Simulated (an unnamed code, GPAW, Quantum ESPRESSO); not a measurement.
# Angle-resolved view of monolayer TlI, part 2 of 6

Wanted: the bands by layer, the work function or ionisation potential, and valence spectra of monolayer TlI. Spin–orbit coupling is left out of the bands unless a step names it.

unnamed code, Quantum ESPRESSO 7.5 and GPAW 26.7.0; DFT, LDA, plane-wave PAW, default files, scalar-relativistic (the session's first sound run).

So far, gap on the k-mesh (eV): step 2 (the crystal that the slab is cut from) 2.04.

### Step 4. Bands by layer

The main run: bands along the zone's path, the projected DOS and the planar potential.

The input, input.yaml:

```yaml
crystal:
  lattice:
    - [5.24, 0.0, 0.0]
    - [0.0, 4.57, 0.0]
    - [0.0, 0.0, 18.66928]
  atoms:
    - { symbol: Tl, position: [0.25, 0.0, 0.587569483] }
    - { symbol: I, position: [0.75, 0.5, 0.5796369565] }
    - { symbol: I, position: [0.25, 0.0, 0.4203630435] }
    - { symbol: Tl, position: [0.75, 0.5, 0.412430517] }
kpoints:
  mp_grid: { grid: [6, 6, 1] }
scf:
  occupations: { method: fermi_dirac, width: 0.02 }
  n_extra_bands: 10
hamiltonian:
  xc: lda
  pseudopotentials: { kind: paw }
output:
  forces: true
  write_potential: true
  volumetric_format: []
  efg: { contact_densities: true }
  dos:
    projected: true
    de: 0.05
    e_range: [-30, 12]
    method: { smearing: { sigma: 0.12, scheme: gaussian } }
  eigenstates:
    kpoints:
      - [0.5, 0.0, 0.0]
      - [0.45833333, 0.0, 0.0]
      - [0.41666667, 0.0, 0.0]
      - [0.375, 0.0, 0.0]
      - [0.33333333, 0.0, 0.0]
      - [0.29166667, 0.0, 0.0]
      # [... 40 more points ...]
      - [0.5, 0.08333333, 0.0]
      - [0.5, 0.04166667, 0.0]
    e_range: [-8.0, 6.0]
    unfold:
      supercell_matrix: [[1, 0, 0], [0, 1, 0], [0, 0, 1]]
      layers:
        axis: 3
        edges: [0.198175, 0.461284, 0.538716, 0.548853, 0.801825]
```

On the command line:

```bash
dft run input.yaml --threads 4 --pin off --max-ram 12288MiB --backend cpu --events-out ev --progress --plain --runs-dir out
```

Numbers of over 12 decimals in the logs are rounded to 6 here.

Log:

```text
[...]
Crystal: 4 atoms, lattice volume = 447.070 Å³
Basis set: ecut = 420 eV, 8789 PW (Γ)
Bands: 40, of which v1, the nominal top of the filled ones, is band 30 counted from 1 (29 counted from 0)
Symmetry: 8 space group operations
[...]
k-points: 16 of 36
[...]
SCF iter   1: F=—  HF=-37006.598414 eV  |F-HF|=—  |Δ(HF+E_count)|=         —  Δρ=2.52e-3  dr2=2.54e-2  ethr=1.77e-3  ⟨swp⟩=9.1  Hψ=3370  notcnv=0  defer=2
[...]
SCF iter   7: F=-37006.589014 eV  HF=-37006.589014 eV  |F-HF|=2.13e-8  |Δ(HF+E_count)|=   1.69e-7  Δρ=2.01e-6  dr2=1.55e-8  ethr=1.67e-10  ⟨swp⟩=18.0  Hψ=5071  notcnv=0
SCF 1 converged in 7 iterations: F = -37006.589014 eV  dr2 = 1.55e-8
[...]
SCF converged after 7 iterations
Free energy (F): -37006.589014 eV
[...]
Internal energy: -37006.589014 eV  (E = F + TS)
E sigma→0 (E₀):  -37006.589014 eV
Fermi energy:    -0.591377 eV
[...]
--- Forces (eV/Å), atoms counted from 1 ---
  atom   1  Tl     0.00000000     0.00000000     0.03960620
  atom   2  I     -0.00000000     0.00000000     0.06973769
  atom   3  I     -0.00000000    -0.00000000    -0.06973769
  atom   4  Tl     0.00000000    -0.00000000    -0.03960620
  max |Σ_I F_I| component: 1.01e-28 eV/Å
[...]
atom   1  Tl V_zz =    -7.847606   η = 0.7168   by run symmetry: allowed
            electrostatic potential = -17120.923383 V   contact ρ = 15225550.298342 e/Å³
  atom   2  I  V_zz =    +5.540471   η = 0.4672   by run symmetry: allowed
            electrostatic potential = -8879.768375 V   contact ρ = 1597658.738203 e/Å³
  atom   3  I  V_zz =    +5.540471   η = 0.4672   by run symmetry: allowed
            electrostatic potential = -8879.768375 V   contact ρ = 1597658.738203 e/Å³
  atom   4  Tl V_zz =    -7.847606   η = 0.7168   by run symmetry: allowed
            electrostatic potential = -17120.923383 V   contact ρ = 15225550.298342 e/Å³
--- Band table (eV; the first three rows and the last of 16) ---
  k-point 0: bands = [... 26 lower, -3.1485, -3.0866, -2.5323, -2.1794, 1.3699, 2.9370, 3.4970, 3.4989, ... 6 higher]
  k-point 1: bands = [... 26 lower, -3.0797, -3.0316, -2.4153, -2.1751, 1.4521, 2.2530, 2.7680, 2.8071, ... 6 higher]
  k-point 2: bands = [... 26 lower, -2.9729, -2.8115, -2.1842, -2.1314, 0.8458, 1.2561, 1.7527, 1.8955, ... 6 higher]
  k-point 15: bands = [... 26 lower, -3.6230, -3.6230, -2.7297, -2.7297, 2.6893, 2.6893, 3.0253, 3.0253, ... 6 higher]
```

The job ended after 11 s (4 threads of Intel Xeon Platinum 8488C (Sapphire Rapids), shared host; peak memory 1.1 GiB; 39 s of CPU time).

This step gave:

* free energy: -37006.5890 eV
* share of occupied states in no projected shell: 0.0017 of the occupied states in the window
* ionisation potential, upper face: 5.351 eV
* upper vacuum level less the lowest empty level (Kohn–Sham affinity): 3.326 eV
* ionisation potential, lower face: 5.351 eV
* gap on the path: 2.025 eV

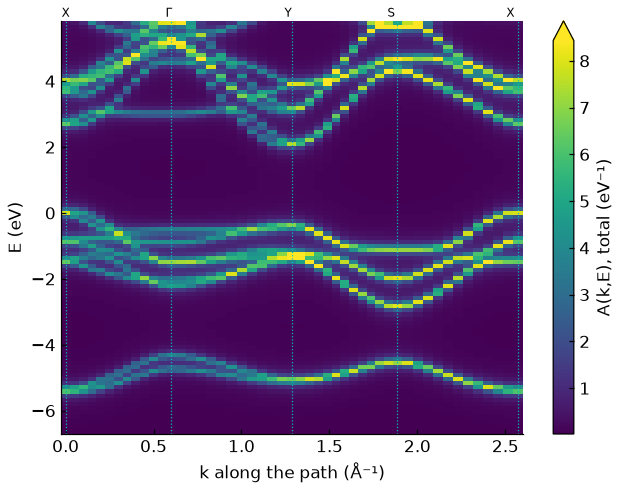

A(k,E), total over k along the path and E. Zero: valence-band maximum.

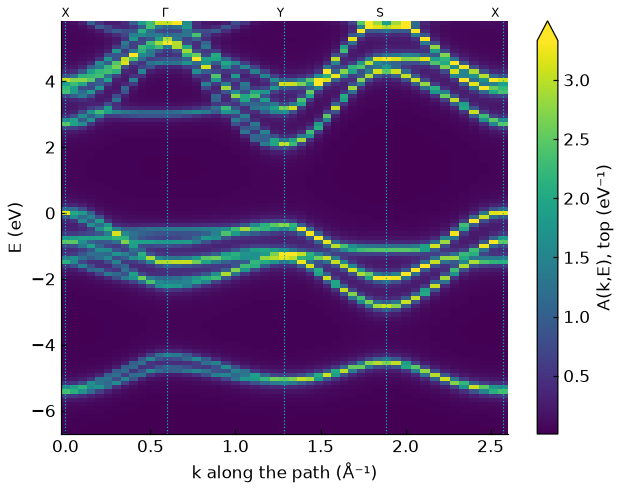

A(k,E), top over k along the path and E. Zero: valence-band maximum.

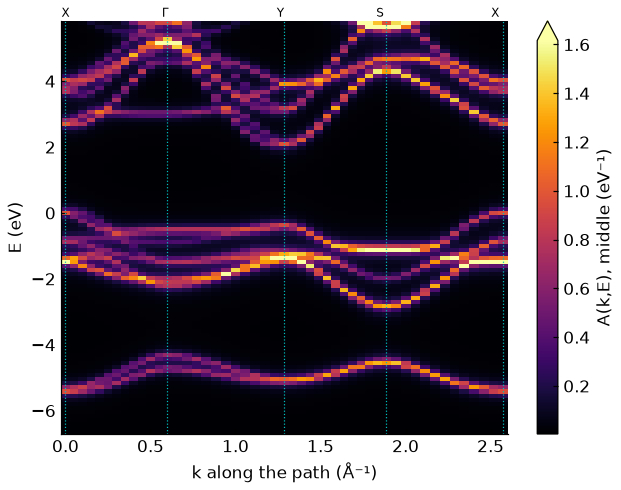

A(k,E), middle over k along the path and E. Zero: valence-band maximum.

Peaks of A(k,E) at the labelled points: for each region the eleven nearest the zero at most, each over 6 % of that point's highest, and the highest may be left out; weight and spread sum the levels within three half widths or 0.3 eV, so near peaks share levels. Peaks of the spectral function, the first 40 of 96 rows:

```
point  weight on  E (eV)  A (1/eV)  weight near the peak  rms spread of levels (eV)
    X      total   -5.37     7.926                     2                          0
    X      total   -1.45     8.096                     2                          0
    X      total   -0.83     8.149                     2                          0
    X      total   -0.01     7.972                     2                          0
    X      total    2.73      8.03                     2                          0
    X      total    3.73     8.605                     4                      0.143
    X      total    4.01     8.567                     4                      0.143
    X        top   -5.37     3.075                 0.776                          0
    X        top   -1.45     2.684                  0.66                          0
    X        top   -0.83     3.326                 0.819                          0
    X        top   -0.01      3.24                 0.813                          0
    X        top    2.73     3.129                 0.779                          0
    X        top    3.73     3.448                 1.615                      0.143
    X        top    4.01     3.482                 1.615                      0.143
    X     middle   -5.37     1.242                 0.313                          0
    X     middle   -1.45     2.167                 0.542                          0
    X     middle   -0.83      0.94                 0.225                          0
    X     middle   -0.01     0.972                 0.243                          0
    X     middle    2.73     1.274                 0.318                          0
    X     middle    3.73     1.104                 0.513                      0.143
    X     middle    4.01     1.097                 0.513                      0.143
    Γ      total   -4.75     4.094                     1                          0
    Γ      total   -4.33     4.108                     1                          0
    Γ      total   -2.21     4.742                     2                      0.091
    Γ      total   -2.05     4.824                     2                      0.091
    Γ      total   -1.47     7.143                     2                      0.031
    Γ      total   -0.89     4.365                     1                          0
    Γ      total   -0.53     4.214                     1                          0
    Γ      total    3.01     4.031                     1                          0
    Γ      total    4.57     4.265                     1                          0
    Γ      total    5.15     10.66                     4                       0.07
    Γ      total    5.81     8.988                     3                      0.062
    Γ        top   -4.75     1.525                 0.372                          0
    Γ        top   -4.33     1.568                 0.382                          0
    Γ        top   -2.21     1.813                 0.733                      0.091
    Γ        top   -2.05     1.706                 0.733                      0.091
    Γ        top   -1.47     2.953                 0.831                      0.031
    Γ        top   -0.89      1.86                 0.431                          0
    Γ        top   -0.53     1.501                 0.352                          0
    Γ        top    3.01     1.551                 0.385                          0
```

The DOS has structure finer than the step of the table below, so its rows give means over 1 eV, whole bins alone (the curve runs from -13.7 to 5.73 eV). Peaks (eV: height): total -11.7: 15.2, -10.1: 79.2; Tl 5d -10.1: 78.5; I 5p -5.0: 1.54, -1.7: 5.61, -1.2: 6.88, -0.5: 5.19; Tl 6s -4.9: 5.29, -0.5: 1.36; I 5s -11.7: 12.9.

DOS against E, zero at the valence-band maximum; means over each step; values in states/eV/cell:

```
E (eV)   total    Tl 5d     I 5p    Tl 6s     I 5s    Tl 6p
   -13       0        0        0        0        0        0
   -12    3.74    0.225  0.00410   0.0584     3.19    0.261
   -11   0.259   0.0193   2.2e-4  0.00157    0.221   0.0177
   -10    20.0     19.7   0.0555  0.00317    0.227   0.0189
    -9  1.0e-4   9.3e-5        0        0        0        0
    -8       0        0        0        0        0        0
    -7       0        0        0        0        0        0
    -6  0.0188        0  0.00517   0.0133   1.8e-4   8.2e-5
    -5    3.80  0.00534    0.814     2.84   0.0762   0.0601
    -4   0.180   1.4e-4   0.0247    0.141   0.0112  0.00287
    -3   0.458  0.00120    0.306  0.00640   4.1e-4    0.142
    -2    4.19   0.0195     3.21    0.102  0.00767    0.831
    -1    5.95   0.0270     4.91    0.463   0.0111    0.510
     0    1.40  0.00369     1.02    0.289  0.00351   0.0785
     1       0        0        0        0        0        0
     2   0.218        0  0.00838  0.00216   0.0158    0.182
     3    2.97   8.9e-4    0.147   0.0301    0.155     2.52
     4    5.07  0.00225    0.629   0.0247   0.0547     4.07
     5    3.75  0.00100    0.655  0.00806   0.0123     2.48
```

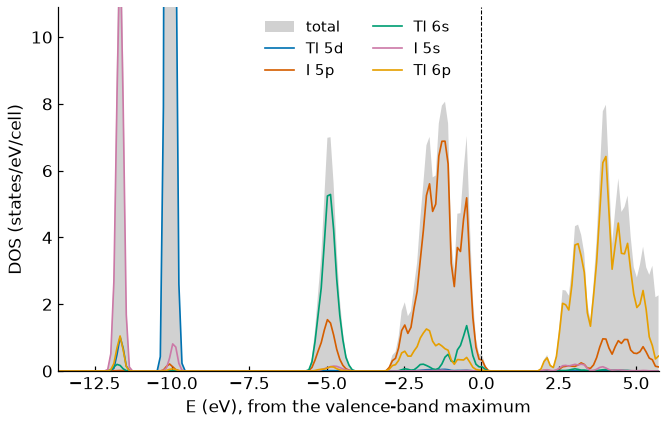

DOS, plotted against E. The peaks of deep states run off the scale.

This run's widths, added to any smearing of the DOS itself: Gaussian 0.15 eV, Lorentzian 0.1 eV plus 0.08 an eV of depth. The intensity by binding energy, zero at the valence-band maximum; values in % of the maximum within 13 eV:

```
binding energy (eV)  21.2 eV  60 eV  150 eV  1486.7 eV  5414.7 eV
                  0     11.2  0.363    1.37       1.80       2.19
                  2     53.8   1.12    4.94       7.14       8.31
                  4     2.90  0.649    1.34       1.37       1.88
                  6     1.73   1.35    1.83       1.82       2.17
                  8    0.290   4.97    5.18       5.11       5.21
                 10        -   97.8    97.8       97.8       97.8
                 12        -   6.94    14.6       10.9       13.7
```

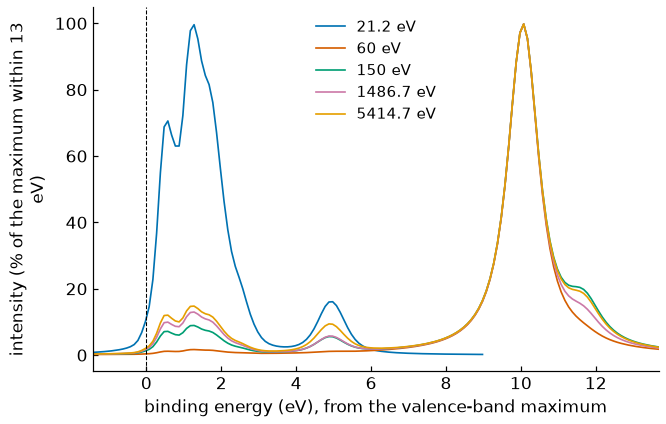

Intensity against binding energy.

Maxima picked by a test of local sharpness, so broad peaks and shoulders can be missing; peaks within 0.45 eV of a curve's cut are left out. Valence peaks, by row:

```
photon energy (eV)  binding energy (eV)  height (% of the maximum within 13 eV)  main shell  its share (%)
              21.2                4.949                                   16.22        I 5p          79.21
              21.2                1.249                                     100        I 5p          96.06
              21.2               0.5492                                   71.39        I 5p          95.91
                60                10.05                                     100       Tl 5d          99.86
               150                10.05                                     100       Tl 5d          98.07
               150                4.899                                   5.611       Tl 6s          58.24
               150                1.249                                   8.985        I 5p          86.98
               150               0.5492                                   7.256        I 5p          76.78
              1487                10.05                                     100       Tl 5d          98.89
              1487                4.899                                   5.769       Tl 6s          53.49
              1487                1.249                                   13.05        I 5p          90.26
              1487               0.5492                                   10.06        I 5p          83.42
              5415                10.05                                     100       Tl 5d          98.23
              5415                4.899                                   9.457       Tl 6s          68.22
              5415                1.249                                   14.86        I 5p          86.46
              5415               0.5492                                   12.22        I 5p          74.96
```

From the valence-band maximum. The planar mean, electrostatic potential by z:

```
z (Å)  planar mean, electrostatic potential (eV)
    0                                       5.35
    1                                       5.35
    2                                       5.35
    3                                       5.35
    4                                       5.35
    5                                       5.33
    6                                       5.02
    7                                     -0.765
    8                                      -4.54
    9                                       3.58
   10                                      0.972
   11                                      -5.09
   12                                       2.99
   13                                       5.23
   14                                       5.34
   15                                       5.35
   16                                       5.35
   17                                       5.35
   18                                       5.35
```

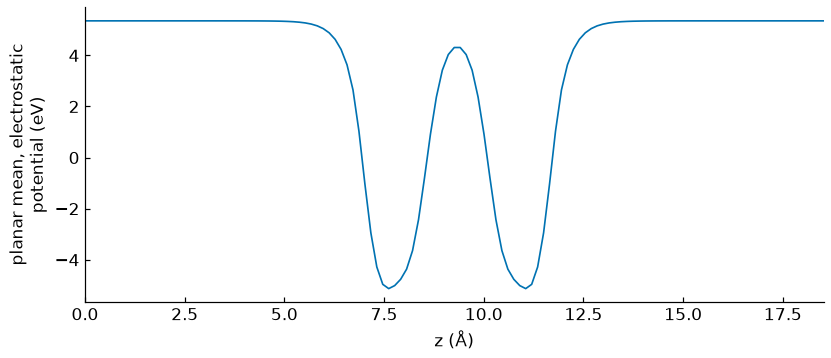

Planar mean, electrostatic potential against z.

Sums over each group's atoms; left-over states aren't shared out by site. Site centres, by row:

```
  group  element  shell  occupied states  centre of occupied part (eV)  centre up to the window's top (eV)
layer 1       Tl     6s            1.959                        -4.118                              -3.991
layer 1       Tl     6p           0.9606                        -3.288                               2.761
layer 1       Tl     5d            9.997                        -10.06                              -10.05
layer 1        I     5s            1.874                        -11.36                              -10.48
layer 1        I     5p            5.176                        -1.653                             -0.8843
layer 2        I     5s            1.874                        -11.36                              -10.48
layer 2        I     5p            5.176                        -1.653                             -0.8843
layer 2       Tl     6s            1.959                        -4.118                              -3.991
layer 2       Tl     6p           0.9606                        -3.288                               2.761
layer 2       Tl     5d            9.997                        -10.06                              -10.05
```

Recipe: projected DOS times atomic cross section and asymmetry factor (linear light, 0° from the polarisation), occupied states only, Fermi edge at 77 K, a Lorentzian width of 0.1 eV growing by 0.08 eV per eV of binding energy, and a resolution of 0.15 eV. Each atom is damped by exp[−depth/(λ cos θ)], θ = 30° from the normal, λ from the universal curve. Curves are cut 10 eV under the photon energy, above any shell that the free atom's threshold puts out of reach, or at the lower edge of the window: 9 eV at 21.2 eV, 13.7 eV at 60 eV, 13.7 eV at 150 eV, 13.7 eV at 1486.7 eV and 13.7 eV at 5414.7 eV. Matrix elements of the solid and inelastic losses aren't modelled, nor non-dipole terms, which matter above 3 keV.

How the area divides among the shells (%):

```
shell  21.2 eV  60 eV  150 eV  1486.7 eV  5414.7 eV
Tl 6s      2.4    0.1     2.6        2.5        4.8
Tl 6p      4.6    0.2     0.2        0.5        1.0
Tl 5d      0.0   97.7    78.9       79.8       73.8
 I 5s      0.0    0.9    10.7        5.7        8.7
 I 5p     92.9    1.1     7.6       11.5       11.6
```

Cross sections used, in Mb an electron:

```
shell  21.2 eV  60 eV  150 eV  1486.7 eV  5414.7 eV
Tl 6s     0.21  0.017  0.0087     4.1e-4     4.6e-5
Tl 6p     0.60  0.036  0.0040     1.9e-4     2.0e-5
Tl 5d        -    2.0   0.042     0.0032     1.7e-4
 I 5s        -  0.063   0.030     9.6e-4     8.5e-5
 I 5p      1.9  0.062   0.016     7.5e-4     4.8e-5
```

Regions along c: top from 10.2 to 15.0 Å, middle from 8.6 to 10.1 Å. The middle region lies between layers and holds no atom.

States with weight above 0.08 nearest the zero at X of the zone, within the window kept, -5.4 to 5.9 eV (levels that the program groups as degenerate share a row):

```
E (eV)  weight, total  weight, top  weight, middle
 -5.38           2.00         0.78            0.31
 -1.45           2.00         0.66            0.54
 -0.82           2.00         0.82            0.23
  0.00           2.00         0.81            0.24
  2.74           2.00         0.78            0.32
  3.73           2.00         0.80            0.26
  4.02           2.00         0.81            0.26
```

States with weight above 0.08 nearest the zero at Γ of the zone, within the window kept, -5.4 to 5.9 eV (levels that the program groups as degenerate share a row):

```
E (eV)  weight, total  weight, top  weight, middle
 -4.74           1.00         0.37            0.19
 -4.34           1.00         0.38            0.17
 -2.22           1.00         0.39            0.15
 -2.04           1.00         0.34            0.25
 -1.51           1.00         0.44            0.07
 -1.44           1.00         0.39            0.14
 -0.89           1.00         0.43            0.07
 -0.54           1.00         0.35            0.22
  3.01           1.00         0.39            0.17
  4.58           1.00         0.36            0.11
```

States with weight above 0.08 nearest the zero at Y of the zone, within the window kept, -5.4 to 5.9 eV (levels that the program groups as degenerate share a row):

```
E (eV)  weight, total  weight, top  weight, middle
 -5.09           2.00         0.77            0.32
 -1.39           2.00         0.67            0.52
 -1.21           2.00         0.82            0.23
 -0.41           2.00         0.80            0.27
  2.10           2.00         0.81            0.26
  3.15           2.00         0.82            0.25
  3.93           2.00         0.77            0.31
```

States with weight above 0.08 nearest the zero at S of the zone, within the window kept, -5.4 to 5.9 eV (levels that the program groups as degenerate share a row):

```
E (eV)  weight, total  weight, top  weight, middle
 -4.53           2.00         0.76            0.35
 -2.84           2.00         0.76            0.33
 -1.98           2.00         0.88            0.12
 -1.09           2.00         0.69            0.49
  4.33           2.00         0.74            0.38
  4.67           2.00         0.81            0.26
  5.63           2.00         0.67            0.56
```

The largest force component on a free atom is 0.070 eV/Å. The relaxation held a dispersion term that this run leaves out, so the two needn't agree; the term doesn't enter the levels.

(Continued in part 3 of 6.)

[Logs are printed without paths, hosts, clocks, repeated set-up lines and the standing remarks that a program may print on its own settings, such as how far it seeks lower states.]

[Hosts, paths, dates, database ids (printed as entryN), source tags and the programs' standing remarks are cut or masked in the printed files.]

[Maps of the electrostatic potential energy from the unnamed code leave out the sawtooth potential of an applied field or a dipole correction, so their vacuum need not be flat; work functions include it.]
